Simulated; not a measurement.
Single-point calculation of Ta₂₀Ag (part 1 of 2)

The run: single-point calculation of Ta₂₀Ag (slab, 21 atoms in the cell). Method and program: DFT PBE, scalar-relativistic, plane waves, PAW, no spin polarisation.

The structure derives from an entry of the Crystallography Open Database. It belongs to a series of runs on one base structure; here: Ag at a bridge Ta-Ta site, density for the difference. Figures and captions count atoms from 1; the log counts them from 0 in places.

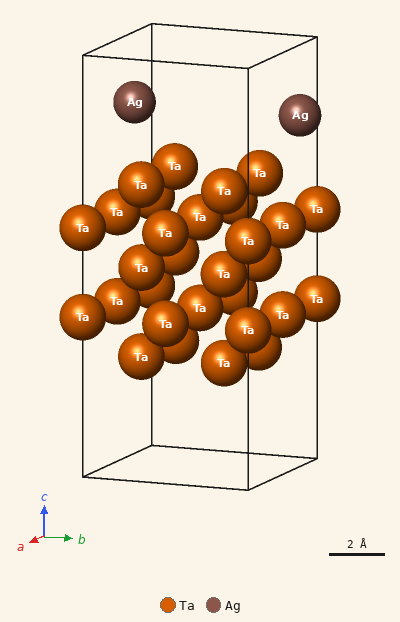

The input geometry (spheres-only view of the cell of the calculation, with the vacuum cut short, seen slightly off an axis). An atom can appear more than once, as a periodic image.

## Input
```yaml
crystal:
  lattice:
    - [6.60512, 0.0, 0.0]
    - [0.0, 6.60512, 0.0]
    - [0.0, 0.0, 27.3051199621]
  atoms:
    - { symbol: Ta, position: [0.25, 0.25, 0.3296085134] }
    - { symbol: Ta, position: [0.25, 0.75, 0.3296085134] }
    - { symbol: Ta, position: [0.75, 0.25, 0.3296085134] }
    - { symbol: Ta, position: [0.75, 0.75, 0.3296085134] }
    - { symbol: Ta, position: [0.0, 0.0, 0.3900836137] }
    - { symbol: Ta, position: [0.0, 0.5, 0.3900836137] }
    - { symbol: Ta, position: [0.5, 0.0, 0.3900836137] }
    - { symbol: Ta, position: [0.5, 0.5, 0.3900836137] }
    - { symbol: Ta, position: [0.25, 0.2504537015, 0.4514556808] }
    - { symbol: Ta, position: [0.25, 0.7495462985, 0.4514556808] }
    - { symbol: Ta, position: [0.75, 0.2511584964, 0.4519732813] }
    - { symbol: Ta, position: [0.75, 0.7488415036, 0.4519732813] }
    - { symbol: Ta, position: [0.0007903724, 0.0, 0.5128963848] }
    - { symbol: Ta, position: [0.0010892168, 0.5, 0.5145114044] }
    - { symbol: Ta, position: [0.4992096276, 0.0, 0.5128963848] }
    - { symbol: Ta, position: [0.4989107832, 0.5, 0.5145114044] }
    - { symbol: Ta, position: [0.25, 0.2430432878, 0.5689876318] }
    - { symbol: Ta, position: [0.25, 0.7569567122, 0.5689876318] }
    - { symbol: Ta, position: [0.75, 0.2481858355, 0.5659892117] }
    - { symbol: Ta, position: [0.75, 0.7518141645, 0.5659892117] }
    - { symbol: Ag, position: [0.25, 0.0, 0.6530305807] }
basis:
  ecutwfc: 420.0
  fft_grid_basis: typed
kpoints:
  mp_grid: { grid: [4, 4, 1] }
hamiltonian:
  xc: pbe
  pseudopotentials: { kind: paw }
scf:
  occupations: { method: gaussian, width: 0.1 }
output:
  forces: true
  eigenvalues: true
  write_density: true
  volumetric_format: npy
  bader: true
efield:
  axis: 3
  dipole_correction: true
  ramp_width: 0.04
checkpoint:
  read: start.run
  write: ck
  compress: false
  write_wavefunctions: false
  write_every: 100000
```

Hardware: 4 threads of Intel Xeon @ 2.90GHz (Ice Lake), 32 GiB of memory available, shared host.

Launched with:
```bash
dft run input.yaml --threads 4 --pin off --max-ram 8847MiB --backend cpu --events-out ev --progress --plain --runs-dir out
```

## Log
```
Warning: checkpoint.read: spin treatment differs: saved collinear, current unpolarized; the saved charge density seeds this run and the saved magnetisation is not carried: this deck is unpolarised; the saved density holds an absolute magnetisation of 8.5e-5 μB; saved orbitals and DFT+U occupations are not carried; the saved PAW projector densities are carried summed over spin
Engine: dft, x86_64-unknown-linux-gnu
Pseudopotentials: kind: paw
Pseudopotential: Ta, paw, valence charge 13, recommended cutoff 420 eV (normal), Ta.paw
Pseudopotential: Ag, paw, valence charge 19, recommended cutoff 420 eV (normal), Ag.paw
Functional definition: PBE
  parameter kappa = 0.804
  parameter beta = 0.06672455060314922
  exchange = pbe_x(kappa = kappa, mu = beta*pi^2/3)
  correlation = pbe_c(beta = beta)
Crystal: 21 atoms, lattice volume = 1191.257 Å³
Basis set: ecut = 420 eV, 23283 PW (Γ), exchange–correlation on 90×90×384 points (8 copies of the dense FFT grid, shifted against one another)
Bands: 168, of which v1, the nominal top of the filled ones, is band 140 counted from 1 (139 counted from 0)
Symmetry: 4 space group operations
Space group: Pmm2 (ITA 25), of the structure as read, at distance tolerance 1.1e-4 Å
k-points: 9 of 16
Non-local potential: Ta, projectors of the file, l = 0: 3, l = 1: 2, l = 2: 2, l = 3: 1
Non-local potential: Ag, projectors of the file, l = 0: 3, l = 1: 2, l = 2: 2, l = 3: 1
PAW form: soft (Blöchl's): semilocal exchange-correlation on the pseudo side does not see the compensation charge
PAW one-centre angular grid: Ta, 590 points (default); XC on 64 Gauss nodes
PAW one-centre angular grid: Ag, 590 points (default); XC on 64 Gauss nodes
Initial density: read from a saved state, or passed on in memory by an earlier SCF of this step, an earlier step, the calling program or the single point that the run made first
Initial wavefunctions: pseudopotential atomic-orbital guess
Functional: x = pbe(κ = 0.804, μ = 0.2195149727645171), c = pbe(β = 0.06672455060314922)
iter 1 solved again at ethr=2.14e-6 eV; its pass at ethr=3.10e-3 eV (dr2=5.98e-3 eV) is discarded
SCF iter   1: F=—  HF=-206221.057089 eV  |F-HF|=—  |Δ(HF+E_count)|=         —  Δρ=4.62e-6  dr2=8.28e-8  ethr=2.14e-6  p=0.041 e·Å  D=6.28e-3 V/Å  ΔV_dip=-0.17 eV  dr2_dipole=4.47e-10  V_vac-E_F(+/−)=3.84/4.01 eV  ⟨swp⟩=4.0  Hψ=10880  notcnv=0
efield: sawtooth ramp at fractional position 0.9800 (handed on by an earlier solve), width 0.0400; the density the first Hamiltonian is built on has a dipole p = 0.041 e·Å; the dipole correction subtracts the counter field D = 6.28e-3 V/Å, which shifts the + side's vacuum level by -0.17 eV against the − side's; the planar-averaged density in the ramp window peaks in size at 2.7e-6 e/Å³
eigensolver tolerance schedule: the retry pair's looser diagonalisation over-reported the residual by 72208.73 of it (diagonalisation noise at an unbounded share of the residual, at the tolerance the schedule requests for it); recorded, not acted on — ethr = c·dr2/N_el stays at c = 1.0e-1
preconditioner: auto → LDOS  [metal: Δε(μ)=0.018 eV  Ē_g=3.630 eV  σ=0.100 eV  W_gap=0.10  n_scr=206 (ndim 8)  ℏωp=11.3 eV  f_vac=0.587  D(μ)=24.44/eV (n_scr^D=132)  β→1.0]
SCF iter   2: F=—  HF=-206221.057361 eV  |F-HF|=—  |Δ(HF+E_count)|=   2.72e-4  Δρ=5.32e-6  dr2=1.44e-7  ethr=2.97e-11  p=0.041 e·Å  D=6.28e-3 V/Å  ΔV_dip=-0.17 eV  dr2_dipole=8.54e-10  V_vac-E_F(+/−)=3.84/4.01 eV  ⟨swp⟩=17.4  Hψ=9641  notcnv=0
SCF iter   3: F=-206221.057361 eV  HF=-206221.057361 eV  |F-HF|=9.84e-9  |Δ(HF+E_count)|=   3.25e-8  Δρ=2.55e-6  dr2=2.39e-8  ethr=2.97e-11  p=0.041 e·Å  D=6.28e-3 V/Å  ΔV_dip=-0.17 eV  dr2_dipole=6.97e-12  V_vac-E_F(+/−)=3.84/4.01 eV  ⟨swp⟩=3.0  Hψ=5597  notcnv=0
SCF 1 converged in 3 iterations: F = -206221.057361 eV  dr2 = 2.39e-8
  greatest PAW one-centre occupation: 1.000 electrons in one spin orbital (limit 2), on the Ag atom at site 20 (counted from 0), in its partial waves of l = 0
SCF converged after 3 iterations
Free energy (F): -206221.057361 eV
Harris-Foulkes:  -206221.057361 eV  (|F-HF|=9.84e-9)
Internal energy: -206220.935165 eV  (E = F + TS)
E sigma→0 (E₀):  -206220.996263 eV
Entropy (-TS):   -0.122196 eV (-5.819 meV/atom)
Fermi energy:    3.432525 eV
Dipole field:    D = 0.006278 V/Å  (p = 0.041331 e·Å, saw-weighted, corrected)
Work function:   Φ+ = 3.8424 eV   Φ− = 4.0138 eV
Levels:          The Fermi level and band energies are counted from a zero that moves with the ramp; work functions are not
--- Per-component energies (eV) ---
  E_band       = -6609.742612
  E_kinetic    = 7808.142796
  E_local      = -340656.549531  (includes V_loc(G=0)·N_el)
  E_nonlocal   = 375.471348
  E_hartree    = 166405.687391
  E_xc         = -4530.562675
  E_vxc        = -4284.058790  (∫ρ·V_xc dr)
  E_paw        = -171831.050543  (= ΣΔE_a)
  E_vpaw       = -2665.851123  (= ΣTr[D̂ρ^β])
  E_aug_tail   = 0.003309  (compensation charges beyond the density's cutoff)
  E_efield     = 0.000130  (sawtooth field / dipole correction)
  E_vefield    = 1.707205  (∫n·V_field dr)
  E_ewald      = 136207.922611
  E_smearing   = -0.122196  (= −TS)
  E_closure    = 0.000000  (closes the sum)
  Σ components = -206221.057361   (vs F -206221.057361, Δ=0.00e0)
--- Forces (eV/Å), atoms counted from 1 ---
  atom   1  Ta     0.00000000     0.00763855     1.36780491
  atom   2  Ta     0.00000000    -0.00763855     1.36780491
  atom   3  Ta     0.00000000    -0.01409592     1.35051310
  atom   4  Ta     0.00000000     0.01409592     1.35051310
  atom   5  Ta     0.00002038     0.00000000    -1.35082444
  atom   6  Ta    -0.00575766     0.00000000    -1.36831229
  atom   7  Ta    -0.00002038     0.00000000    -1.35082444
  atom   8  Ta     0.00575766     0.00000000    -1.36831229
  atom   9  Ta     0.00000000    -0.00158194     0.01869107
  atom  10  Ta     0.00000000     0.00158194     0.01869107
  atom  11  Ta     0.00000000    -0.00394233     0.01496167
  atom  12  Ta     0.00000000     0.00394233     0.01496167
  atom  13  Ta    -0.00842246     0.00000000    -0.00280110
  atom  14  Ta    -0.01312447     0.00000000    -0.00699482
  atom  15  Ta     0.00842246     0.00000000    -0.00280110
  atom  16  Ta     0.01312447     0.00000000    -0.00699482
  atom  17  Ta    -0.00000000    -0.00712565    -0.01124528
  atom  18  Ta     0.00000000     0.00712565    -0.01124528
  atom  19  Ta    -0.00000000     0.00448964    -0.01376439
  atom  20  Ta    -0.00000000    -0.00448964    -0.01376439
  atom  21  Ag     0.00000000     0.00000000     0.00394051
  max |Σ_I F_I| component: 2.63e-6 eV/Å
--- Band table (eV; the first three rows and the last of 9) ---
  k-point 0: bands = ["-88.3425", "-64.7761", "-64.7668", "-64.7634", "-64.7558", "-64.4987", "-64.4874", "-64.4415", "-64.4307", "-63.8752", "-63.8254", "-63.8217", "-63.8204", "-63.8164", "-63.8085", "-63.8046", "-63.7807", "-63.5580", "-63.5572", "-63.5337", "-63.5329", "-51.9134", "-51.8647", "-51.7010", "-31.3986", "-31.3980", "-31.3978", "-31.3973", "-31.3897", "-31.3890", "-31.3498", "-31.2774", "-31.2559", "-31.2403", "-31.2349", "-31.2285", "-31.1982", "-31.1968", "-31.1686", "-31.1680",
      "-31.1217", "-31.1069", "-31.1066", "-31.0530", "-30.9639", "-30.9580", "-30.8385", "-30.8371", "-30.7204", "-30.7150", "-30.6998", "-30.6990", "-30.6474", "-30.6472", "-30.6185", "-30.4558", "-30.4545", "-30.3588", "-30.3538", "-30.2949", "-30.2612", "-30.2596", "-30.2523", "-30.2516", "-30.2404", "-30.2389", "-30.2356", "-30.2304", "-30.1517", "-30.1460", "-30.1319", "-30.1157", "-30.1127", "-30.0246", "-30.0240", "-29.9626", "-29.9219", "-29.9167", "-29.8896", "-29.8876",
      "-29.8688", "-29.8572", "-29.8390", "-29.8342", "-4.1070", "-2.7109", "-1.2007", "-1.1657", "-0.9657", "-0.9375", "-0.8259", "-0.8237", "-0.7760", "-0.7371", "-0.6735", "-0.6053", "-0.5606", "-0.5165", "-0.5112", "-0.4266", "-0.3341", "-0.1301", "-0.0164", "-0.0144", "0.0850", "0.1010", "0.3728", "0.4684", "0.8273", "0.9012", "1.5550", "1.5556", "1.5778", "1.8258", "1.8323", "1.8895", "1.9498", "1.9691", "1.9754", "2.0678",
      "2.1088", "2.1138", "2.1869", "2.2878", "2.3311", "2.4021", "2.4112", "2.7495", "2.8664", "2.8964", "2.9314", "2.9803", "2.9850", "3.1222", "3.1227", "3.3294", "3.3835", "3.3872", "3.8623", "3.8629", "3.8957", "3.9345", "4.0769", "4.0811", "4.0987", "4.2657", "4.2681", "4.4655", "4.4666", "4.4708", "4.5648", "4.5758", "4.7643", "5.0219", "5.0608", "5.3954", "5.3981", "5.4065", "5.4501", "5.4831",
      "5.4881", "5.6749", "5.7823", "5.8303", "5.8594", "5.9382", "6.0281", "6.0445"]
```

The run behind this (21 atoms in its input, 3 SCF iterations) needed 98 s of wall time on 4 threads of Intel Xeon Platinum 8375C (Ice Lake). The machine was shared, and the program was a development build.
